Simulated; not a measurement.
**Single-point calculation of Zn$_{8}$O$_{7}$ (charge +2)**

Zn$_{8}$O$_{7}$ (defect cell, 15 atoms in the cell, total charge +2), computed with DFT, PBE, plane waves, PAW, no spin polarisation.

The structure derives from a Materials Project entry. Figures and captions count atoms from 1; the log counts them from 0 in places.

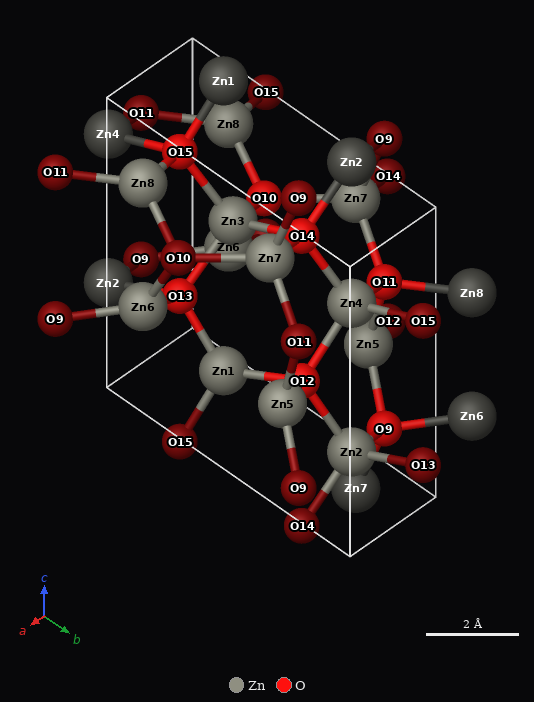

Fig. 1: The input geometry (ball-and-stick view of the cell of the calculation, seen slightly off an axis; neighbours outside the cell are drawn fainter; atoms are numbered from 1 in the order of the input). Near neighbours in the crystal (not all of them lie inside the picture): Zn has 3 O at 1.91 to 1.94 Å; Zn has 4 O at 1.95 to 2.02 Å; O has 4 Zn at 1.91 to 2.02 Å.

Results in brief:

| quantity | value |
| --- | --- |
| outcome | converged |
| electrons treated | 136 |
| free energy | −30540.6048 eV |
| Fermi energy | 6.441 eV |
| gap on the k-point mesh | 0.15 eV |
| largest force (length of the vector) | 0.042 eV/Å |
| hardware | 4 threads of Arm Neoverse V2, 24 GiB of memory available, shared host |
| wall time | 1.5 s (CPU time 5 s) |
| peak memory | 0.56 GiB |

Notes:

Settings chosen away from the usual ones: kpoints.mp_grid.grid set to [2, 2, 2] (from [3, 3, 3]); scf.occupations.method set to fermi_dirac (from gaussian); scf.occupations.width set to 0.001 (from 0.01). These settings are looser than, or depart from, a standard set-up, so the numbers are not reference values for this system.

The input:
```yaml
crystal:
  lattice:
    - [0.0, 0.0, -5.2932332175]
    - [-6.5587815918, 0.0, 0.0]
    - [3.2793907959, 5.6800714763, 0.0]
  atoms:
    - { symbol: Zn, position: [0.5826897018, 0.3333333333, 0.1666666667] }
    - { symbol: Zn, position: [0.4961020865, 0.8291501795, 0.158300359] }
    - { symbol: Zn, position: [0.4961020865, 0.341699641, 0.6708498205] }
    - { symbol: Zn, position: [0.4961020865, 0.8291501795, 0.6708498205] }
    - { symbol: Zn, position: [0.980845844, 0.7160869963, 0.3580434982] }
    - { symbol: Zn, position: [0.980845844, 0.1419565018, 0.3580434982] }
    - { symbol: Zn, position: [0.9881663834, 0.6666666667, 0.8333333333] }
    - { symbol: Zn, position: [0.980845844, 0.1419565018, 0.7839130037] }
    - { symbol: O, position: [0.1206417457, 0.8315102495, 0.1630204989] }
    - { symbol: O, position: [0.1206417457, 0.3369795011, 0.6684897505] }
    - { symbol: O, position: [0.1206417457, 0.8315102495, 0.6684897505] }
    - { symbol: O, position: [0.6186177306, 0.6682482047, 0.3341241024] }
    - { symbol: O, position: [0.6186177306, 0.1658758976, 0.3341241024] }
    - { symbol: O, position: [0.6177472835, 0.6666666667, 0.8333333333] }
    - { symbol: O, position: [0.6186177306, 0.1658758976, 0.8317517953] }
  host:
    lattice:
      - [3.2793907959, 0.0, 0.0]
      - [-1.6396953979, 2.8400357382, 0.0]
      - [0.0, 0.0, 5.2932332175]
    atoms:
      - { symbol: Zn, position: [0.6666666667, 0.3333333333, 0.5006044103] }
      - { symbol: Zn, position: [0.3333333333, 0.6666666667, 0.0006044103] }
      - { symbol: O, position: [0.6666666667, 0.3333333333, 0.8797055897] }
      - { symbol: O, position: [0.3333333333, 0.6666666667, 0.3797055897] }
total_charge: 2
basis:
  ecutwfc: 420
  xc_grid: 2
kpoints:
  mp_grid: { grid: [2, 2, 2], shift: [0.0, 0.0, 0.0] }
hamiltonian:
  xc: pbe
scf:
  occupations: { method: fermi_dirac, width: 0.001 }
output:
  forces: true
  eigenvalues: true
```

Launched with:
```bash
dft run input.yaml --threads 4 --pin off --max-ram 10240MiB --backend cpu --events-out ev --progress --plain --runs-dir out
```

Log:
```
Engine: dft, aarch64-unknown-linux-gnu
Pseudopotentials: kind: paw
Pseudopotential: Zn, paw, valence charge 12, recommended cutoff 420 eV (normal), Zn.paw
Pseudopotential: O, paw, valence charge 6, recommended cutoff 420 eV (normal), O.paw
Functional definition: PBE
  parameter kappa = 0.804
  parameter beta = 0.06672455060314922
  exchange = pbe_x(kappa = kappa, mu = beta*pi^2/3)
  correlation = pbe_c(beta = beta)
Crystal: 15 atoms, lattice volume = 197.196 Å³
Basis set: ecut = 420 eV, 3809 PW (Γ), exchange–correlation on 72×90×90 points (8 copies of the dense FFT grid, shifted against one another)
Bands: 83, of which v1, the nominal top of the filled ones, is band 68 counted from 1 (67 counted from 0)
Symmetry: 6 space group operations
Space group: P3m1 (ITA 156), of the structure as read, at distance tolerance 5.8e-5 Å
k-points: 4 of 8
Non-local potential: Zn, projectors of the file, l = 0: 2, l = 1: 2, l = 2: 3, l = 3: 1
Non-local potential: O, projectors of the file, l = 0: 2, l = 1: 2, l = 2: 1
PAW form: soft (Blöchl's): semilocal exchange-correlation on the pseudo side does not see the compensation charge
PAW one-centre angular grid: Zn, 590 points (default); XC on 64 Gauss nodes
PAW one-centre angular grid: O, 110 points (default); XC on 64 Gauss nodes
Initial density: superposition of atomic densities (neutral atoms scaled as one to the charged cell's electrons: chi_scale 0, normalization atom), corrected by the library's trained network
Initial wavefunctions: pseudopotential atomic-orbital guess
Functional: x = pbe(κ = 0.804, μ = 0.2195149727645171), c = pbe(β = 0.06672455060314922)
SCF iter   1: F=—  HF=-30543.940779 eV  |F-HF|=—  |Δ(HF+E_count)|=         —  Δρ=7.76e-2  dr2=8.60e0  ethr=1.77e-3  ⟨swp⟩=6.0  Hψ=1224  notcnv=0
preconditioner: auto → Resta (q_TF=auto, 2.564 Å⁻¹)  ε∞=6.6  [insulator: Δε(μ)=1.283 eV  Ē_g=13.064 eV  σ=0.001 eV  W_gap=1.00  n_scr=58 (ndim 8)  ℏωp=30.8 eV  f_vac=0.040  D(μ)=0.00/eV (n_scr^D=0)  ε∞_Penn≈6.6]
SCF iter   2: F=—  HF=-30541.233388 eV  |F-HF|=—  |Δ(HF+E_count)|=    2.71e0  Δρ=1.44e-2  dr2=1.11e0  ethr=1.77e-3  ⟨swp⟩=2.2  Hψ=659  notcnv=0  defer=30
SCF iter   3: F=—  HF=-30540.734622 eV  |F-HF|=—  |Δ(HF+E_count)|=   4.99e-1  Δρ=1.29e-2  dr2=6.56e-1  ethr=8.13e-4  ⟨swp⟩=2.0  Hψ=638  notcnv=0  defer=14
automatic band count: iteration 3 solves 79 bands in place of 83: the levels show a gap, and the empty bands left out lie too high to hold charge; the band table lists the bands solved (type scf.n_extra_bands for more)
SCF iter   4: F=—  HF=-30540.595934 eV  |F-HF|=—  |Δ(HF+E_count)|=   1.39e-1  Δρ=7.83e-3  dr2=1.41e-1  ethr=4.82e-4  ⟨swp⟩=2.5  Hψ=577  notcnv=0  defer=14
SCF iter   5: F=—  HF=-30540.606132 eV  |F-HF|=—  |Δ(HF+E_count)|=   1.02e-2  Δρ=4.94e-3  dr2=4.78e-2  ethr=1.03e-4  ⟨swp⟩=2.8  Hψ=638  notcnv=0  defer=14
SCF iter   6: F=—  HF=-30540.601579 eV  |F-HF|=—  |Δ(HF+E_count)|=   4.55e-3  Δρ=1.53e-3  dr2=5.51e-3  ethr=3.51e-5  ⟨swp⟩=2.8  Hψ=580  notcnv=0  defer=14
SCF iter   7: F=—  HF=-30540.605095 eV  |F-HF|=—  |Δ(HF+E_count)|=   3.52e-3  Δρ=1.44e-3  dr2=2.85e-3  ethr=4.05e-6  ⟨swp⟩=3.0  Hψ=608  notcnv=0  defer=14
SCF iter   8: F=—  HF=-30540.604624 eV  |F-HF|=—  |Δ(HF+E_count)|=   4.72e-4  Δρ=5.44e-4  dr2=4.41e-4  ethr=2.10e-6  ⟨swp⟩=3.0  Hψ=603  notcnv=0  defer=14
SCF iter   9: F=—  HF=-30540.604599 eV  |F-HF|=—  |Δ(HF+E_count)|=   2.48e-5  Δρ=9.55e-5  dr2=2.27e-5  ethr=3.24e-7  ⟨swp⟩=3.0  Hψ=602  notcnv=0  defer=14
SCF iter  10: F=—  HF=-30540.604831 eV  |F-HF|=—  |Δ(HF+E_count)|=   2.32e-4  Δρ=9.65e-5  dr2=1.61e-5  ethr=1.67e-8  ⟨swp⟩=3.0  Hψ=629  notcnv=0  defer=14
SCF iter  11: F=—  HF=-30540.604831 eV  |F-HF|=—  |Δ(HF+E_count)|=   2.76e-7  Δρ=5.02e-5  dr2=3.84e-6  ethr=1.19e-8  ⟨swp⟩=2.0  Hψ=580  notcnv=0  defer=14
SCF iter  12: F=—  HF=-30540.604831 eV  |F-HF|=—  |Δ(HF+E_count)|=   3.00e-8  Δρ=1.16e-5  dr2=2.84e-7  ethr=2.82e-9  ⟨swp⟩=2.0  Hψ=574  notcnv=0  defer=14
SCF iter  13: F=-30540.604831 eV  HF=-30540.604831 eV  |F-HF|=1.11e-8  |Δ(HF+E_count)|=   4.67e-7  Δρ=5.10e-6  dr2=4.46e-8  ethr=7.35e-11  ⟨swp⟩=11.0  Hψ=1425  notcnv=0
SCF 1 converged in 13 iterations: F = -30540.604831 eV  dr2 = 4.46e-8
  greatest PAW one-centre occupation: 0.988 electrons in one spin orbital (limit 2), on the Zn atom at site 5 (counted from 0), in its partial waves of l = 2
```

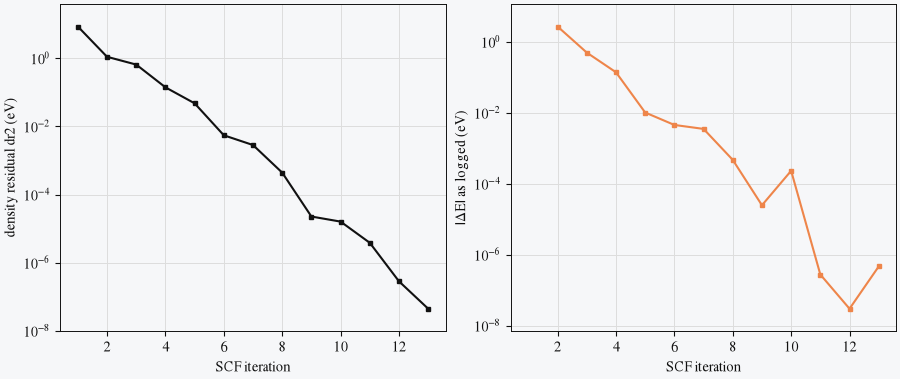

Fig. 2: Convergence of the self-consistent field: density residual dr2 and size of the energy change against the SCF iteration. The residual falls at every step.

```
SCF converged after 13 iterations
Free energy (F): -30540.604831 eV
Harris-Foulkes:  -30540.604831 eV  (|F-HF|=1.11e-8)
Internal energy: -30540.604831 eV  (E = F + TS)
E sigma→0 (E₀):  -30540.604831 eV
Fermi energy:    6.440914 eV
--- Per-component energies (eV) ---
  E_band       = 137.653589
  E_kinetic    = 2246.307823
  E_local      = -16967.367662  (includes V_loc(G=0)·N_el)
  E_nonlocal   = 5276.664543
  E_hartree    = 7044.286760
  E_xc         = -1587.575854
  E_vxc        = -1040.855637  (∫ρ·V_xc dr)
  E_paw        = -15753.098550  (= ΣΔE_a)
  E_vpaw       = -3465.689370  (= ΣTr[D̂ρ^β])
  E_aug_tail   = 0.014263  (compensation charges beyond the density's cutoff)
  E_ewald      = -10799.836154
  E_smearing   = -0.000000  (= −TS)
  E_closure    = -0.000000  (closes the sum)
  E_deformation_potential = 26.149217  (in the stress; not in F)
  Σ components = -30540.604831   (vs F -30540.604831, Δ=0.00e0)
--- Forces (eV/Å), atoms counted from 1 ---
  atom   1  Zn     0.00000000     0.00000000    -0.02352386
  atom   2  Zn     0.00000000    -0.00704068     0.03123233
  atom   3  Zn    -0.00609741     0.00352034     0.03123233
  atom   4  Zn     0.00609741     0.00352034     0.03123233
  atom   5  Zn    -0.00126157     0.00072837     0.03468802
  atom   6  Zn     0.00126157     0.00072837     0.03468802
  atom   7  Zn     0.00000000    -0.00000000     0.04246401
  atom   8  Zn     0.00000000    -0.00145673     0.03468802
  atom   9  O     -0.00000000     0.01828357    -0.02679093
  atom  10  O      0.01583403    -0.00914178    -0.02679093
  atom  11  O     -0.01583403    -0.00914178    -0.02679093
  atom  12  O      0.00528177    -0.00304943    -0.03461216
  atom  13  O     -0.00528177    -0.00304943    -0.03461216
  atom  14  O      0.00000000    -0.00000000    -0.03254169
  atom  15  O     -0.00000000     0.00609887    -0.03461216
  max |Σ_I F_I| component: 4.97e-5 eV/Å
--- Band table (eV) ---
  k-point 0: bands = ["-11.5947", "-11.0959", "-11.0959", "-11.0706", "-10.8744", "-10.8744", "-10.5212", "0.1607", "0.3476", "0.3476", "0.3899", "0.4335", "0.4335", "0.5507", "0.6504", "0.6504", "0.6855", "0.6855", "0.7427", "0.7546", "1.0019", "1.0019", "1.2085", "1.2088", "1.2088", "1.3809", "1.3809", "1.4317", "1.4463", "1.4934", "1.4934", "1.6148", "1.7938", "1.7938", "1.8268", "1.8925", "1.8925", "2.0248", "2.1306", "2.1306", "2.2573", "2.2573", "2.4497", "2.4819", "2.4819", "2.5052", "2.5052", "2.5121", "2.8025", "2.9435", "2.9435", "3.0354", "3.3572", "3.3572", "3.5937", "3.5937", "4.0866", "4.5049", "4.5772", "4.5772", "5.2468", "5.2468", "5.5048", "5.5048", "5.5848", "6.1197", "6.3660", "6.3660", "6.5151", "9.6593", "11.2243", "11.2243", "11.4261", "11.8410", "12.5389", "13.1692", "13.1692", "14.0985", "14.0991"]
  k-point 1: bands = ["-11.4177", "-11.2913", "-11.1033", "-11.0140", "-10.9268", "-10.8702", "-10.5250", "0.2196", "0.3265", "0.3939", "0.4271", "0.5020", "0.5220", "0.5513", "0.5959", "0.6007", "0.6905", "0.7651", "0.8071", "0.8147", "0.9541", "1.0259", "1.0960", "1.2400", "1.2421", "1.3625", "1.3816", "1.3962", "1.4022", "1.4666", "1.5103", "1.6640", "1.6699", "1.7561", "1.7722", "1.8738", "1.9247", "2.0288", "2.1721", "2.2143", "2.2292", "2.2514", "2.3696", "2.4424", "2.4870", "2.5223", "2.5621", "2.6183", "2.7169", "2.9978", "3.0096", "3.1889", "3.4794", "3.7191", "3.7800", "3.7988", "3.8747", "4.1958", "4.3264", "4.7121", "4.8677", "4.9409", "5.1245", "5.1946", "5.6040", "5.6134", "6.0404", "6.1604", "8.4018", "8.9148", "10.9474", "11.0988", "11.8585", "12.0203", "12.8535", "13.3104", "13.8469", "14.3130", "14.7012"]
  k-point 2: bands = ["-11.3610", "-11.2900", "-11.0212", "-11.0212", "-10.9367", "-10.9367", "-10.5364", "0.1376", "0.1930", "0.1930", "0.2130", "0.2764", "0.3815", "0.3815", "0.4753", "0.4753", "0.6772", "0.6772", "0.7210", "0.8198", "0.9294", "0.9695", "0.9695", "1.3120", "1.3207", "1.3207", "1.3333", "1.3333", "1.4312", "1.4860", "1.4860", "1.6433", "1.6672", "1.6865", "1.6865", "1.8292", "1.8292", "2.0590", "2.0590", "2.3191", "2.3191", "2.3375", "2.4000", "2.4000", "2.5018", "2.5240", "2.5240", "2.6398", "2.8029", "2.8029", "2.8888", "3.2940", "3.2940", "3.7671", "4.5299", "4.7263", "4.8403", "4.8403", "4.8869", "4.8869", "5.0445", "5.0547", "5.0547", "5.2165", "5.5537", "5.5537", "6.1689", "6.1689", "7.9718", "9.1463", "10.0122", "11.9227", "11.9227", "12.0828", "12.4689", "12.4689", "13.0339", "13.0339", "13.3455"]
  k-point 3: bands = ["-11.2474", "-11.1666", "-11.1207", "-11.0677", "-11.0231", "-10.9386", "-10.5612", "0.1599", "0.1974", "0.2691", "0.2972", "0.3366", "0.3887", "0.4224", "0.5322", "0.5557", "0.5808", "0.6530", "0.7359", "0.7908", "0.9050", "1.0192", "1.0594", "1.1939", "1.1957", "1.3003", "1.3294", "1.3318", "1.3786", "1.4560", "1.4651", "1.5331", "1.6321", "1.6453", "1.7064", "1.7304", "1.7928", "1.8997", "2.0803", "2.1237", "2.3051", "2.3271", "2.4144", "2.4592", "2.4924", "2.5058", "2.5358", "2.9624", "3.1400", "3.1780", "3.5018", "3.5512", "3.8039", "3.9527", "4.1290", "4.2117", "4.3911", "4.4012", "4.5502", "4.8805", "5.0145", "5.1174", "5.1881", "5.3184", "5.3430", "5.3714", "5.4287", "5.7625", "8.7930", "10.1118", "10.2387", "11.0992", "11.5002", "11.5540", "12.6775", "12.9160", "13.2127", "14.5246", "14.8037"]
```
